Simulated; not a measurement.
# G0W0 on several functionals: Mg2Ge (Fm-3m)

One-shot GW is not self-consistent; how far does the start matter for Mg2Ge (Fm-3m)?

Program: an electronic-structure code. Level of theory: G0W0 on several functionals, plane waves, PAW. Results are calculated unless marked as measured.

The database entry behind the starting cell differs from later determinations by our own check (0.1 to 0.3 % short, probably kX units), so it need not match the best structure at ambient conditions.

In doubt: masses and optical values from hybrid runs of this build are listed as unsure (steps 3, 4), which bears on the screening that GW takes from such a start.

### Step 1. The structure

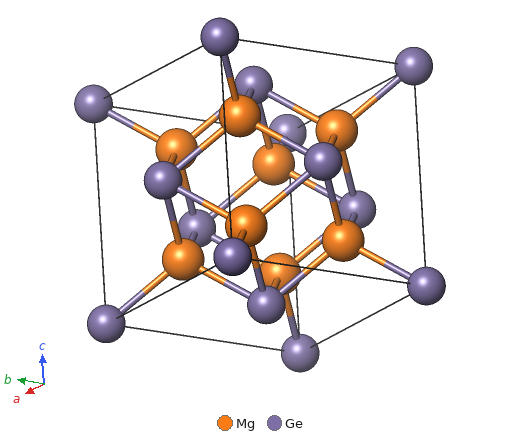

Start, viewed from a free direction; magnesium orange, germanium purple. This picture shows the conventional cell, with its axes. Some periodic images of atoms are drawn too.

The cell and positions come from the Crystallography Open Database and are kept as given unless a step says otherwise.

### Step 2. G0W0 on PBE

Now the one-shot GW correction: screening in the RPA, then the self-energy of the levels asked for. This step takes PAW set soft_1 files.

This step: G0W0 on PBE, plane waves, PAW; PAW set soft_1.

input.yaml

```yaml
crystal:
  lattice:
    - [0.0, 3.189, 3.189]
    - [3.189, 0.0, 3.189]
    - [3.189, 3.189, 0.0]
  atoms:
    - { symbol: Mg, position: [0.25, 0.25, 0.25] }
    - { symbol: Mg, position: [0.75, 0.75, 0.75] }
    - { symbol: Ge, position: [0.0, 0.0, 0.0] }
kpoints:
  mp_grid: { grid: [4, 4, 4] }
hamiltonian:
  xc: pbe
  pseudopotentials: { kind: paw, paw: { folder: soft_1 } }
scf:
  occupations: { method: fixed }
gw:
  n_empty_bands: 193
  ecut_chi: 120
  qp_bands: [v2, c2]
  qp_kpoints: band_edges
  screening: { model: contour_deformation }
```

Started as:

```bash
dft run input.yaml --threads 24 --pin off --max-ram 82944MiB --backend cuda --events-out ev --progress --plain --runs-dir out --devices 1 --max-vram 78GiB
```

Numbers of over 12 decimals in the logs are rounded to 6 here.

Log:

```text
GPUs: using 1 of 1 available (devices: 1).
Engine: dft, aarch64-unknown-linux-gnu
Pseudopotentials: kind: paw
Pseudopotential: Mg, paw, valence charge 10, recommended cutoff 420 eV (normal), soft_1/Mg.paw
Pseudopotential: Ge, paw, valence charge 14, recommended cutoff 420 eV (normal), soft_1/Ge.paw
Functional definition: PBE
  parameter kappa = 0.804
  parameter beta = 0.066725
  exchange = pbe_x(kappa = kappa, mu = beta*pi^2/3)
  correlation = pbe_c(beta = beta)
device memory: the entry about to start is reckoned to put 2.5 GiB on a device that reports 172.1 GiB free (of which the cap on the GPU budget leaves the run 78.0 GiB)
GPU FFT provider: cuFFT
GPU libraries: cuBLAS 13.8.1, cuFFT 12.4.0, cuSOLVER 12.3.2
GPU matrix products: emulated (plane waves: as basis.precision tells), large ones in fixed point in workspaces of 1.00 GiB
Crystal: 3 atoms, lattice volume = 64.862 Å³
Basis set: ecut = 420 eV, 1243 PW (Γ)
Bands: 21, of which v1, the nominal top of the filled ones, is band 17 counted from 1 (16 counted from 0)
Symmetry: 48 space group operations
Space group: Fm-3m (ITA 225), of the structure as read, at distance tolerance 4.0e-5 Å
k-points: 8 of 64
Non-local potential: Mg, projectors of the file, l = 0: 3, l = 1: 2, l = 2: 1
Non-local potential: Ge, projectors of the file, l = 0: 2, l = 1: 2, l = 2: 3, l = 3: 1
PAW form: soft (Blöchl's): semilocal exchange-correlation on the pseudo side does not see the compensation charge
PAW one-centre angular grid: Mg, 110 points (default); XC on 64 Gauss nodes
PAW one-centre angular grid: Ge, 590 points (default); XC on 64 Gauss nodes
Initial density: superposition of atomic densities (chi_scale 0.1, normalization cell, long waves kept (reshape's long-wave potential 0.00 eV rms))
Initial wavefunctions: pseudopotential atomic-orbital guess
GPU buffer pool allocated for 32768 grid points (all kernels)
GPU transforms: local potential and band sums: pruned to the plane-wave sphere, on 30×32×32
Functional: x = pbe(κ = 0.804, μ = 0.219515), c = pbe(β = 0.066725)
SCF iter   1: F=—  HF=-8143.286061 eV  |F-HF|=—  |Δ(HF+E_count)|=         —  Δρ=3.38e-2  dr2=6.19e-1  ethr=3.10e-3  ⟨swp⟩=4.9  Hψ=666  notcnv=0  defer=9
preconditioner: auto → none  [insulator: Δε(μ)=0.250 eV  Ē_g=7.455 eV  n_scr=14 (ndim 8)  ℏωp=13.0 eV  f_vac=0.000  ε∞_Penn≈4.1]
SCF iter   2: F=—  HF=-8143.214597 eV  |F-HF|=—  |Δ(HF+E_count)|=   7.15e-2  Δρ=1.43e-2  dr2=1.01e-1  ethr=1.82e-3  ⟨swp⟩=2.0  Hψ=319  notcnv=0  defer=10
SCF iter   3: F=—  HF=-8143.237818 eV  |F-HF|=—  |Δ(HF+E_count)|=   2.32e-2  Δρ=2.99e-3  dr2=4.39e-3  ethr=2.96e-4  ⟨swp⟩=2.0  Hψ=259  notcnv=0  defer=12
SCF iter   4: F=—  HF=-8143.237716 eV  |F-HF|=—  |Δ(HF+E_count)|=   1.02e-4  Δρ=1.36e-3  dr2=5.97e-4  ethr=1.29e-5  ⟨swp⟩=2.0  Hψ=268  notcnv=0  defer=12
SCF iter   5: F=—  HF=-8143.237922 eV  |F-HF|=—  |Δ(HF+E_count)|=   2.07e-4  Δρ=2.61e-4  dr2=3.90e-5  ethr=1.76e-6  ⟨swp⟩=2.0  Hψ=260  notcnv=0  defer=12
SCF iter   6: F=—  HF=-8143.237908 eV  |F-HF|=—  |Δ(HF+E_count)|=   1.50e-5  Δρ=2.93e-5  dr2=3.59e-7  ethr=1.15e-7  ⟨swp⟩=2.0  Hψ=240  notcnv=0  defer=2
SCF iter   7: F=-8143.237907 eV  HF=-8143.237907 eV  |F-HF|=4.92e-9  |Δ(HF+E_count)|=   2.33e-7  Δρ=4.21e-6  dr2=5.36e-9  ethr=2.94e-10  ⟨swp⟩=5.9  Hψ=652  notcnv=0
SCF 1 converged in 7 iterations: F = -8143.237907 eV  dr2 = 5.36e-9
  greatest PAW one-centre occupation: 1.000 electrons in one spin orbital (limit 2), on the Mg atom at site 1 (counted from 0), in its partial waves of l = 0
device memory: the entry about to start is reckoned to put 3.7 GiB on a device that reports 171.9 GiB free (of which the cap on the GPU budget leaves the run 78.0 GiB)
NSCF: frozen V_eff on 8 k-points
the band table was solved once the SCF had ended and its energy, with any forces and stress, was formed, with the checks that follow a solve (781 applications of the Hamiltonian). They found nothing against the state; the energy, forces and stress were not computed again (output.eigenvalues in the input reference)
device memory: the entry about to start is reckoned to put 10.1 GiB on a device that reports 172.0 GiB free (of which the cap on the GPU budget leaves the run 78.0 GiB)
NSCF: frozen V_eff on 8 k-points
G₀W₀ screening: q 1/8
[... further progress lines ...]
device memory: the entry about to start is reckoned to put 0.3 GiB on a device that reports 175.7 GiB free (of which the cap on the GPU budget leaves the run 78.0 GiB)
NSCF: frozen V_eff on 1 k-points
SCF converged after 7 iterations
Free energy (F): -8143.237907 eV
Harris-Foulkes:  -8143.237907 eV  (|F-HF|=4.92e-9)
Internal energy: -8143.237907 eV  (E = F + TS)
E sigma→0 (E₀):  -8143.237907 eV
Fermi energy:    6.936928 eV
--- Per-component energies (eV) ---
  E_band       = -851.721954
  E_kinetic    = 233.718967
  E_local      = -5703.368206  (includes V_loc(G=0)·N_el)
  E_nonlocal   = 607.978826
  E_hartree    = 2262.127389
  E_xc         = -124.924769
  E_vxc        = -133.946377  (∫ρ·V_xc dr)
  E_paw        = -2616.239241  (= ΣΔE_a)
  E_vpaw       = -380.361207  (= ΣTr[D̂ρ^β])
  E_aug_tail   = -0.000322  (compensation charges beyond the density's cutoff)
  E_ewald      = -2802.530551
  E_smearing   = -0.000000  (= −TS)
  E_closure    = -0.000000  (closes the sum)
  Σ components = -8143.237907   (vs F -8143.237907, Δ=0.00e0)
--- Band table (eV; the first three rows and the last of 8) ---
  k-point 0: bands = [... 13 lower, -2.8211, 6.9369, 6.9369, 6.9369, 7.9880, 9.7247, 9.7247, 9.7247]
  k-point 1: bands = [... 13 lower, -2.3224, 3.9199, 6.4874, 6.4874, 8.3264, 10.1600, 10.1600, 11.7162]
  k-point 2: bands = [... 13 lower, -1.5664, 2.0547, 6.1964, 6.1964, 7.9291, 9.6580, 9.6580, 11.7378]
  k-point 7: bands = [... 13 lower, -1.0658, 3.2339, 3.2339, 4.2080, 9.6950, 10.6409, 10.6935, 10.6935]
--- G₀W₀: contour deformation, 9 samples at zero and on the imaginary axis and 2 off it, 64 q-points, 193 empty bands' worth ---
  eigenvalues of the whole cell's RPA ε∞ on this k-mesh (on a slab, of 1 + 4πα/V) = 37.8001, 37.8001, 37.8001; static W/v taken at q = 0 is 0.026455
  bands read: the sum over 210 bands ends inside a degenerate multiplet in 1 slot, whose members it reads at an even weight; the widest, k=0: bands 209 to 211 (counted from 1) at 2/3 each
  gw.qp_kpoints: band_edges: 6 of 8 stored k-points solved, in 1 pass; an edge of the gap read off the rows below is read off those points alone
    valence top: of the k-points left out ik 5 came nearest to being solved in a further pass, in band 17 (counted from 1, as in the quasiparticle table): it holds the edge there only if its correction is more favourable than any solved in that band by at least 0.840 eV; those differ by 0.045 eV
    conduction bottom: of the k-points left out ik 5 came nearest to being solved in a further pass, in band 18 (counted from 1, as in the quasiparticle table): it holds the edge there only if its correction is more favourable than any solved in that band by at least 1.669 eV; those differ by 0.263 eV
    ik  band        ε_KS         Σx   Σc(E_QP)       V_xc       Z   E_QP_lin       E_QP  E_QP is
     0    16      6.9369   -13.1164     0.8116   -11.8031  0.7537     6.4319     6.4351  root
     0    17      6.9369   -13.1164     0.8116   -11.8031  0.7537     6.4319     6.4351  root
     0    18      7.9880    -7.9977    -3.9606   -12.0701  0.7630     8.1000     8.0998  root
     0    19      9.7247    -6.2251    -4.0397   -10.2189  0.7452     9.6788     9.6787  root
     1    16      6.4874   -13.0656     0.9381   -11.6214  0.7506     5.9770     5.9813  root
     1    17      6.4874   -13.0656     0.9381   -11.6214  0.7506     5.9770     5.9813  root
     1    18      8.3264    -7.2842    -3.9082   -11.2381  0.7584     8.3721     8.3720  root
     1    19     10.1600    -5.7729    -4.2111    -9.9193  0.7468    10.0955    10.0954  root
     2    16      6.1964   -13.2103     1.0968   -11.5933  0.7472     5.6712     5.6763  root
     2    17      6.1964   -13.2103     1.0968   -11.5933  0.7472     5.6712     5.6763  root
     2    18      7.9291    -7.5117    -3.8105   -11.3755  0.7610     7.9824     7.9824  root
     2    19      9.6580    -5.2987    -4.0948    -9.3105  0.7523     9.5750     9.5749  root
     3    16      5.6346   -12.9116     1.2712   -11.1153  0.7384     5.1048     5.1095  root
     3    17      5.6346   -12.9116     1.2712   -11.1153  0.7384     5.1048     5.1095  root
     3    18      8.2746    -6.5255    -3.7822   -10.2790  0.7572     8.2459     8.2459  root
     3    19      8.6543    -5.1055    -3.8956    -8.8768  0.7557     8.5302     8.5299  root
     4    16      4.2406   -12.8855     1.7056   -10.6858  0.7220     3.7431     3.7464  root
     4    17      5.4117   -13.0244     1.3889   -11.1029  0.7366     4.8730     4.8792  root
     4    18      7.9227    -5.6488    -3.7101    -9.2692  0.7623     7.8332     7.8330  root
     4    19     10.2293    -6.0509    -4.2843   -10.2548  0.7481    10.1490    10.1489  root
     6    16      4.9103   -13.1297     1.6522   -10.9302  0.7303     4.3559     4.3631  root
     6    17      4.9103   -13.1297     1.6522   -10.9302  0.7303     4.3559     4.3631  root
     6    18      7.0431    -5.0799    -3.4487    -8.3769  0.7673     6.8913     6.8915  root
     6    19      7.4510    -6.6920    -3.5612   -10.2158  0.7623     7.4136     7.4136  root
```

It took 2.6 s on 1 × NVIDIA GB200 (shared by 2 runs) with 24 threads of Arm Neoverse V2, shared host; peak memory 1.2 GiB.

Reading the cycles: dr2 is the Hartree energy of the density residual (eV), the measure of convergence; HF is the Harris–Foulkes estimate of the energy, which meets the free energy F at convergence.

Numbers from this step:

| Property | Result |
| --- | --- |
| bands summed | 210 |
| RPA ε∞ on this mesh (eigenvalues) | 37.80, 37.80, 37.80 |
| plane waves in the screening matrix | 181 |
| q-points in the mesh | 64 |
| G0W0 gap on the mesh | 0.4563 eV |
| k of the valence top | 0, 0, 0 |
| k of the conduction bottom | 0, -0.5, -0.5 |
| starting gap on the mesh | 0.1062 eV |
| Z at the valence top | 0.7537 |
| Z at the conduction bottom | 0.7673 |
| least direct G0W0 gap on the computed points | 1.665 eV |

The gap on the mesh goes from 0.11 eV to 0.46 eV, a correction of +0.35 eV. Between the two edge states, bare exchange in place of the xc potential would open the gap by 4.61 eV, and correlation takes back 4.26 eV.

### Step 3. G0W0 on HSE06

One-shot GW remembers its start. Another functional's orbitals and levels show by how much.

This step: G0W0 on HSE06, plane waves, PAW; PAW set soft_1.

input.yaml: that of step 2 with these lines changed.

```diff
@@ -12,3 +12,3 @@
 hamiltonian:
-  xc: pbe
+  xc: hse06
   pseudopotentials: { kind: paw, paw: { folder: soft_1 } }
```

Log:

```text
GPUs: using 1 of 1 available (devices: 1).
[...]
davidson cushion auto → on  (no smearing: the cushion is to keep the highest requested band from converging to the state above it; pin scf.eigensolver.cushion to override)
[...]
Crystal: 3 atoms, lattice volume = 64.862 Å³
Basis set: ecut = 420 eV, 1243 PW (Γ)
Bands: 21, of which v1, the nominal top of the filled ones, is band 17 counted from 1 (16 counted from 0)
Symmetry: 48 space group operations
[...]
k-points: 8 of 64
[...]
SCF iter   1: F=—  HF=-8143.251011 eV  |F-HF|=—  |Δ(HF+E_count)|=         —  Δρ=3.45e-2  dr2=6.41e-1  ethr=1.00e-1  ⟨swp⟩=6.6  Hψ=513  notcnv=0
[...]
SCF iter   2: F=—  HF=-8143.212585 eV  |F-HF|=—  |Δ(HF+E_count)|=   3.84e-2  Δρ=1.40e-2  dr2=9.55e-2  ethr=1.89e-3  ⟨swp⟩=4.1  Hψ=491  notcnv=0  defer=2
[...]
SCF iter   6: F=-8143.238148 eV  HF=-8143.238148 eV  |F-HF|=2.87e-7  |Δ(HF+E_count)|=   1.52e-5  Δρ=3.07e-5  dr2=5.14e-7  ethr=1.31e-7  ⟨swp⟩=3.0  Hψ=467  notcnv=0
SCF 1 stopped early in 6 iterations: F = -8143.238148 eV  dr2 = 5.14e-7
[...]
E_exx        = -156.848371  (= α·E_x^exact, valence–valence)
  E_paw        = -2482.652290  (= ΣΔE_a)
  E_vpaw       = -200.674113  (= ΣTr[D̂ρ^β])
  E_aug_tail   = -0.000317  (compensation charges beyond the density's cutoff)
  E_ewald      = -2802.530551
  E_core_change = -0.435129  (= ΣΔE_core)
  E_smearing   = -0.000000  (= −TS)
  E_closure    = -0.000000  (closes the sum)
  Σ components = -8144.825833   (vs F -8144.825833, Δ=0.00e0)
--- Band table (eV; the first three rows and the last of 8) ---
  k-point 0: bands = [... 13 lower, -4.1823, 6.6384, 6.6384, 6.6384, 8.3947, 10.0276]
  k-point 1: bands = [... 13 lower, -3.6165, 3.3953, 6.1550, 6.1550, 8.6686, 10.4886]
  k-point 2: bands = [... 13 lower, -2.7481, 1.2621, 5.8285, 5.8285, 8.2578, 9.9459]
  k-point 7: bands = [... 13 lower, -2.1719, 2.6018, 2.6018, 3.6908, 9.9252, 11.0805]
  guard bands above this table: 2 of the run's 21 bands. The solve was not asked for them (output.publish_guard_bands: true or output.eigenvalues: true publishes all)
[...]
0    16      6.6384   -13.1188     0.7855   -12.0510  0.7766     6.3553     6.3561  root
     0    17      6.6384   -13.1188     0.7855   -12.0510  0.7766     6.3553     6.3561  root
     0    18      8.3947    -7.6516    -3.9054   -11.4839  0.7829     8.3217     8.3216  root
     0    19     10.0276    -6.0772    -3.8897    -9.7955  0.7703     9.8567     9.8563  root
     1    16      6.1550   -13.0832     0.9001   -11.9164  0.7729     5.8875     5.8883  root
     1    17      6.1550   -13.0832     0.9001   -11.9164  0.7729     5.8875     5.8883  root
     1    18      8.6686    -7.0395    -3.8199   -10.7573  0.7794     8.5666     8.5664  root
     1    19     10.4886    -5.6220    -4.0464    -9.4581  0.7674    10.2788    10.2783  root
[...]
6    16      4.4072   -13.1342     1.5276   -11.3997  0.7530     4.1998     4.2004  root
     6    17      4.4072   -13.1342     1.5276   -11.3997  0.7530     4.1998     4.2004  root
     6    18      7.1597    -4.9365    -3.3896    -8.1581  0.7892     6.9920     6.9917  root
     6    19      7.6639    -6.4883    -3.4889    -9.8672  0.7836     7.5540     7.5538  root
```

Wall time 6.9 s (1 × NVIDIA GB200 (shared by 2 runs) with 24 threads); peak memory 1.3 GiB; 24 s of CPU time.

Numbers from this step:

| Quantity | Value |
| --- | --- |
| bands summed | 210 |
| RPA ε∞ on this mesh (eigenvalues) | 20.61, 20.61, 20.61 |
| plane waves in the screening matrix | 181 |
| q-points in the mesh | 64 |
| G0W0 gap on the mesh | 0.6356 eV |
| k of the valence top | 0, 0, 0 |
| k of the conduction bottom | 0, -0.5, -0.5 |
| starting gap on the mesh | 0.5213 eV |
| Z at the valence top | 0.7766 |
| Z at the conduction bottom | 0.7892 |
| least direct G0W0 gap on the computed points | 1.965 eV |

Against the run with 4×4×4 mesh, 193 empty bands, screening to 120 eV, PAW set soft_1 files on PBE, the gap moves by +0.18 eV, while the start moved by +0.42 eV.

### Step 4. G0W0 on PBE0

This step: G0W0 on PBE0, plane waves, PAW; PAW set soft_1.

input.yaml: that of step 3 with these lines changed.

```diff
@@ -12,3 +12,3 @@
 hamiltonian:
-  xc: hse06
+  xc: pbe0
   pseudopotentials: { kind: paw, paw: { folder: soft_1 } }
```

Log:

```text
GPUs: using 1 of 1 available (devices: 1).
[...]
Crystal: 3 atoms, lattice volume = 64.862 Å³
Basis set: ecut = 420 eV, 1243 PW (Γ)
Bands: 21, of which v1, the nominal top of the filled ones, is band 17 counted from 1 (16 counted from 0)
Symmetry: 48 space group operations
[...]
k-points: 8 of 64
[...]
1    17      5.8209   -13.1003     0.8381   -12.2548  0.7892     5.8135     5.8135  root
     1    18      8.9869    -7.0338    -3.7333   -10.4442  0.7951     8.6650     8.6640  root
     1    19     10.8294    -5.6105    -3.9299    -9.1071  0.7816    10.3984    10.3961  root
[...]
6    16      4.0309   -13.1385     1.4265   -11.7723  0.7716     4.0911     4.0912  root
     6    17      4.0309   -13.1385     1.4265   -11.7723  0.7716     4.0911     4.0912  root
     6    18      7.4562    -4.9290    -3.3162    -7.8588  0.8044     7.0711     7.0698  root
     6    19      7.9860    -6.4731    -3.4152    -9.5398  0.7989     7.6386     7.6375  root
```

Elapsed: 7.4 s, on 1 × NVIDIA GB200 (shared by 2 runs) with 24 threads; peak memory 1.2 GiB; 23 s of CPU time.

This step gave:

```
bands summed                                 : 210
RPA ε∞ on this mesh (eigenvalues)            : 15.71, 15.71, 15.71
plane waves in the screening matrix          : 181
G0W0 gap on the mesh                         : 0.7832 eV
k of the valence top                         : 0, 0, 0
k of the conduction bottom                   : 0, -0.5, -0.5
starting gap on the mesh                     : 1.148 eV
least direct G0W0 gap on the computed points : 2.131 eV
```

Against the run with 4×4×4 mesh, 193 empty bands, screening to 120 eV, PAW set soft_1 files on HSE06, the gap moves by +0.15 eV, while the start moved by +0.63 eV.

### Step 5. The starts together

All on the 4×4×4 mesh with 193 empty bands and screening to 120 eV. Times are wall times on 1 × NVIDIA GB200 (shared by 2 runs) with 24 threads of Arm Neoverse V2, shared host, good to a factor of about two.

```
start  starting gap (eV)  shift (eV)  G0W0 gap (eV)  RPA ε∞ (harmonic mean)  Z (valence, conduction)   time
  PBE               0.11       +0.35           0.46                   37.80               0.75, 0.77  2.6 s
HSE06               0.52       +0.11           0.64                   20.61               0.78, 0.79  6.9 s
 PBE0               1.15       −0.36           0.78                   15.71               0.79, 0.80  7.4 s
```

How the two edges are built up, in eV (the quasiparticle level is the starting level plus Σx plus Σc less Vxc):

```
  run               edge  start      Σx     Σc     Vxc     Z    QP
  PBE        valence top   6.94  -13.12   0.81  -11.80  0.75  6.44
  PBE  conduction bottom   7.04   -5.08  -3.45   -8.38  0.77  6.89
HSE06        valence top   6.64  -13.12   0.79  -12.05  0.78  6.36
HSE06  conduction bottom   7.16   -4.94  -3.39   -8.16  0.79  6.99
 PBE0        valence top   6.31  -13.13   0.73  -12.38  0.79  6.29
 PBE0  conduction bottom   7.46   -4.93  -3.32   -7.86  0.80  7.07
```

For a hybrid start, Vxc holds its share of exact exchange.

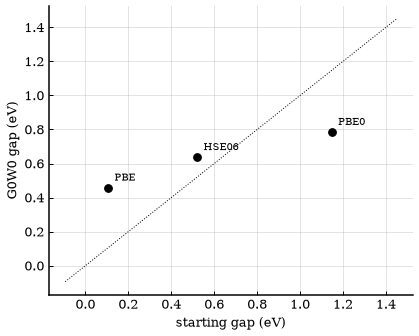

G0W0 gap against starting gap; on the dotted line the correction would vanish.

### Step 6. Outcome

```yaml
g0w0_pbe: 0.46 eV (start 0.11 eV)
g0w0_hse06: 0.64 eV (start 0.52 eV)
g0w0_pbe0: 0.78 eV (start 1.15 eV)
known_limits: not at the basis limit; mesh may overstate the screening; no spin-orbit coupling; coarse k mesh
```

In words: The starting gaps span 1.04 eV and the G0W0 gaps 0.33 eV. Between PBE and PBE0, 0.33 eV of the 1.04 eV survives, 31 %. On PBE0 the correction is negative: that start lies above its own G0W0 value. The smallest correction, +0.11 eV, is on HSE06, the start nearest to reproducing itself. Bands and cutoff are finite, so the gap is not at the basis limit. The miss can reach some tenths of an eV and take either sign; the mesh is an error of its own. The 4×4×4 mesh is coarse for this cell (its supercell is 18 Å along the shortest edge). The RPA ε∞ on it, from the PBE start, is 37.80; such meshes misread the long-range screening, most where the gap is narrow. The program warns that the mesh is coarse for exact exchange, which bears on the hybrid start's gap. For the PBE start: The RPA ε∞ on this mesh reaches over 25; with a narrow direct gap a coarse mesh can overstate it, and the correction is then too small. The many-body steps are scalar-relativistic: spin-orbit coupling is not in them.

[Paths, hosts, dates, memory and timing lines, banners, echoed tables and standing remarks are left out of the program output.]

[Logs are printed without paths, hosts, clocks, repeated set-up lines and the standing remarks that a program may print on its own settings, such as how far it seeks lower states.]

[Runs of the session that timed out or met a known fault of the program may be left out.]

[Cells called generated may have been cut or substituted from an entry of the Crystallography Open Database or the Materials Project.]

[Hosts, paths, dates, database ids (printed as entryN), source tags and the programs' standing remarks are cut or masked in the printed files.]
